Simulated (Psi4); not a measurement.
# NCO (nco radical) at UHF/cc-pVTZ

Aim: the vertical doublet–quartet gap of NCO (nco radical) at UHF/cc-pVTZ, from 2 runs. 

Program for the calculation: Psi4 1.11.

**Experimental background.**

From NIST CCCBDB, for the gas: dipole moment 0.64 D.

The results are compared with them further down.

## Step 1: The molecule

The species is NCO (3 atoms), meant as a doublet with charge 0. SMILES: `[N]=C=O`. Geometry: relaxed at PBE0-D4/def2-TZVP.

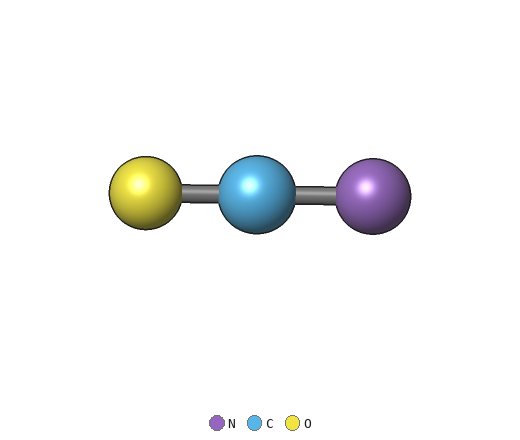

Viewed from a chosen angle; nitrogen purple, carbon blue, oxygen yellow.

## Step 2: Energy and gradient at UHF/cc-pVTZ

The input, cno.py:

```python
import psi4

psi4.set_memory('1600 MB')
psi4.set_num_threads(1)
psi4.core.set_output_file('run.log', False)

m = psi4.geometry("""
0 2
N      0.968200     0.423100     0.579200
C     -0.013800    -0.006000    -0.008300
O     -0.954400    -0.417100    -0.571000
symmetry c1
no_reorient
no_com
""")

options = {'basis': 'cc-pVTZ', 'reference': 'uhf', 'puream': True, 'e_convergence': 1e-09, 'd_convergence': 1e-08, 'scf_type': 'pk', 'maxiter': 100}
psi4.set_options(options)

E, wfn = psi4.gradient('scf', return_wfn=True)
psi4.oeprop(wfn, 'QUADRUPOLE', 'LOWDIN_CHARGES', 'WIBERG_LOWDIN_INDICES')
print('gradient / Eh bohr^-1')
print(E.np.round(6))
print(f'energy = {wfn.energy():.10f} Eh')
for k, v in sorted(psi4.core.scalar_variables().items()):
    print(f'{k:45s} {v:18.10f}')
```

On the command line:

```console
python cno.py
```

run.log, cut to the lines that bear on the results:

```text
[...]
  Running in c1 symmetry.
[...]
  Nuclear repulsion =   52.268880456139925
[...]
  Multiplicity = 2
[...]
  Nalpha       = 11
  Nbeta        = 10
[...]
    Number of basis functions: 90
[...]
   @UHF iter   1:  -167.12731937041343   -9.66025e-01   3.97213e-03 ADIIS/DIIS
[...]
   @UHF iter  18:  -167.19094954181386   -2.01794e-12   4.76098e-09 DIIS
[...]
   @S^2 Observed:                8.381805634E-01
[...]
    Orbital Energies [Eh]
    ---------------------
    Alpha Occupied:
       1A    -20.693793     2A    -15.647044     3A    -11.406964
       4A     -1.537323     5A     -1.293992     6A     -0.805144
       7A     -0.729072     8A     -0.696983     9A     -0.644252
      10A     -0.552632    11A     -0.493469
    Alpha Virtual:
      12A      0.189490    13A      0.193577    14A      0.213359
      15A      0.328363    16A      0.404924    17A      0.410240
      18A      0.550945    19A      0.586031    20A      0.614571
      21A      0.636714    22A      0.671194    23A      0.751687
      24A      0.751872    25A      0.858185    26A      0.877655
[...]
  @UHF Final Energy:  -167.19094954181386
   => Energetics <=
    Nuclear Repulsion Energy =             52.2688804561399252
    One-Electron Energy =                -330.8929385906333778
    Two-Electron Energy =                 111.4331085926795737
    Total Energy =                       -167.1909495418138931
  UHF NO Occupations:
  HONO-2 :    9  A 1.9958543
  HONO-1 :   10  A 1.9622340
[...]
  -Total Gradient:
     Atom            X                  Y                   Z
    ------   -----------------  -----------------  -----------------
       1        0.022672552960     0.009902794396     0.013565798108
       2        0.011137207414     0.004878665064     0.006658806739
       3       -0.033809760374    -0.014781459461    -0.020224604847
[...]
 Multipole Moments:
 ------------------------------------------------------------------------------------
     Multipole            Electronic (a.u.)      Nuclear  (a.u.)        Total (a.u.)
 ------------------------------------------------------------------------------------
 L = 1.  Multiply by 2.5417464519 to convert [e a0] to [Debye]
 Dipole X            :          1.5317373           -1.7774764           -0.2457391
 Dipole Y            :          0.6695319           -0.7768664           -0.1073345
 Dipole Z            :          0.9176379           -1.0646717           -0.1470338
 Magnitude           :                                                    0.3058224
 L = 2.  Multiply by 1.3450342976 to convert [e a0^2] to [Debye ang]
 Quadrupole XX       :        -63.4709930           49.4594486          -14.0115444
 Quadrupole XY       :        -22.6903531           21.6144293           -1.0759238
[...]
```

Standard output:

```text
gradient / Eh bohr^-1
[[ 0.022673  0.009903  0.013566]
 [ 0.011137  0.004879  0.006659]
 [-0.03381  -0.014781 -0.020225]]
energy = -167.1909495418 Eh
CURRENT ENERGY                                   -167.1909495418
CURRENT REFERENCE ENERGY                         -167.1909495418
DD SOLVATION ENERGY                                 0.0000000000
HF KINETIC ENERGY                                 166.9826686826
HF POTENTIAL ENERGY                              -334.1736182244
HF TOTAL ENERGY                                  -167.1909495418
HF VIRIAL RATIO                                     2.0012473202
NUCLEAR REPULSION ENERGY                           52.2688804561
ONE-ELECTRON ENERGY                              -330.8929385906
PCM POLARIZATION ENERGY                             0.0000000000
PE ENERGY                                           0.0000000000
SCF ITERATION ENERGY                             -167.1909495418
SCF ITERATIONS                                     18.0000000000
SCF TOTAL ENERGY                                 -167.1909495418
TWO-ELECTRON ENERGY                               111.4331085927
```

Wall time 9.9 s (1 thread of AMD EPYC 7R43 (Zen 3), shared host); peak memory 0.34 GiB.

## Step 3: The quartet

The input, job.json:

```json
{
 "schema_name": "qcschema_input",
 "schema_version": 1,
 "molecule": {
  "schema_name": "qcschema_molecule",
  "schema_version": 2,
  "symbols": ["N", "C", "O"],
  "geometry": [1.82963283, 0.79954312, 1.09452937, -0.02607822, -0.01133836, -0.01568473, -1.80355461, -0.78820477, -1.07903362],
  "molecular_charge": 0,
  "molecular_multiplicity": 4,
  "fix_symmetry": "c1",
  "fix_com": true,
  "fix_orientation": true
 },
 "driver": "gradient",
 "model": {
  "method": "scf",
  "basis": "cc-pVTZ"
 },
 "keywords": {
  "reference": "uhf",
  "puream": true,
  "e_convergence": 1e-09,
  "d_convergence": 1e-08,
  "scf_type": "pk",
  "maxiter": 100,
  "scf_properties": ["QUADRUPOLE", "MAYER_INDICES", "LOWDIN_CHARGES"]
 }
}
```

On the command line:

```console
psi4 --qcschema job.json -n 1 --memory 1600MB
```

stdout, cut to the lines that bear on the results:

```text
[...]
  Running in c1 symmetry.
[...]
  Nuclear repulsion =   52.268880537421680
[...]
  Multiplicity = 4
[...]
  Nalpha       = 12
  Nbeta        = 9
[...]
    Number of basis functions: 90
[...]
   @UHF iter   1:  -166.91291840939124   -7.51624e-01   3.09675e-03 DIIS/ADIIS
[...]
   @UHF iter  17:  -166.97519374444286   -7.58860e-12   6.09333e-09 DIIS
[...]
   @S^2 Observed:                3.853203471E+00
[...]
  @UHF Final Energy:  -166.97519374444286
   => Energetics <=
    Nuclear Repulsion Energy =             52.2688805374216798
    One-Electron Energy =                -330.9239412101445623
    Two-Electron Energy =                 111.6798669282800063
    Total Energy =                       -166.9751937444428620
  UHF NO Occupations:
  HONO-2 :   10  A 1.0000000
  HONO-1 :   11  A 1.0000000
[...]
 Multipole Moments:
 ------------------------------------------------------------------------------------
     Multipole            Electronic (a.u.)      Nuclear  (a.u.)        Total (a.u.)
 ------------------------------------------------------------------------------------
 L = 1.  Multiply by 2.5417464519 to convert [e a0] to [Debye]
 Dipole X            :          1.9573985           -1.7774764            0.1799221
 Dipole Y            :          0.8552633           -0.7768665            0.0783968
 Dipole Z            :          1.1723916           -1.0646717            0.1077199
 Magnitude           :                                                    0.2238785
 L = 2.  Multiply by 1.3450342976 to convert [e a0^2] to [Debye ang]
 Quadrupole XX       :        -62.7680832           49.4594483          -13.3086349
 Quadrupole XY       :        -22.5656893           21.6144293           -0.9512601
[...]
  -Total Gradient:
     Atom            X                  Y                   Z
    ------   -----------------  -----------------  -----------------
       1       -0.209080958325    -0.091297056662    -0.125109082548
       2        0.171698238795     0.074891586954     0.102768880456
       3        0.037382719531     0.016405469708     0.022340202093
[...]
```

The result, in JSON:

```text
{
 "driver": "gradient",
 "model": {
  "method": "scf",
  "basis": "cc-pVTZ"
 },
 "success": true,
 "return_result": [-0.20908095832521206, -0.09129705666193594, -0.1251090825480985, 0.1716982387953188, 0.07489158695438047, 0.10276888045573673, 0.03738271953069394, 0.016405469707713005, 0.022340202092540173],
 "properties": {
  "calcinfo_nbasis": 90,
  "calcinfo_nmo": 90,
  "calcinfo_nalpha": 12,
  "calcinfo_nbeta": 9,
  "calcinfo_natom": 3,
  "nuclear_repulsion_energy": 52.26888053742168,
  "return_energy": -166.97519374444286,
  "return_gradient": [-0.20908095832521206, -0.09129705666193594, -0.1251090825480985, 0.1716982387953188, 0.07489158695438047, 0.10276888045573673, 0.03738271953069394, 0.016405469707713005, 0.022340202092540173],
  "scf_one_electron_energy": -330.92394121014456,
  "scf_two_electron_energy": 111.67986692828,
  "scf_dipole_moment": [0.17992206149502854, 0.0783968463338609, 0.10771987282641504],
  "scf_total_energy": -166.97519374444286,
  "scf_total_gradient": [-0.20908095832521206, -0.09129705666193594, -0.1251090825480985, 0.1716982387953188, 0.07489158695438047, 0.10276888045573673, 0.03738271953069394, 0.016405469707713005, 0.022340202092540173],
  "scf_iterations": 17
 }
}
```

Run time: 9.9 s. Hardware: 1 thread of AMD EPYC 7R43 (Zen 3), shared host; peak memory 0.34 GiB.

## Step 4: Summary of results

At UHF/cc-pVTZ:

| quantity | value |
| --- | --- |
| doublet: total energy | -167.19095 Eh |
| doublet: dipole moment | 0.78 D |
| doublet: HOMO energy (highest over α and β) | -12.30 eV |
| doublet: LUMO energy (lowest over α and β) | -0.37 eV |
| doublet: ⟨S²⟩ | 0.838 |
| doublet: largest force on an atom | 2.164 eV/Å |
| quartet: total energy | -166.97519 Eh |
| quartet: dipole moment | 0.57 D |
| quartet: HOMO energy (highest over α and β) | -6.22 eV |
| quartet: LUMO energy (lowest over α and β) | -0.32 eV |
| quartet: ⟨S²⟩ | 3.853 |
| quartet: largest force on an atom | 13.380 eV/Å |
| vertical energy of the quartet above the doublet | 5.871 eV |

**Reading.** At this shape the quartet lies 5.87 eV (566 kJ/mol) above the doublet. The largest force (doublet) is 2.16 eV/Å: the shape isn't a stationary point for this species at this level. The measured dipole moment is 0.64 D (NIST CCCBDB); the computed value is 0.14 D (21 %) too high. ⟨S²⟩ (quartet) is 3.85 where a pure quartet has 3.75: the reference is spin-contaminated.
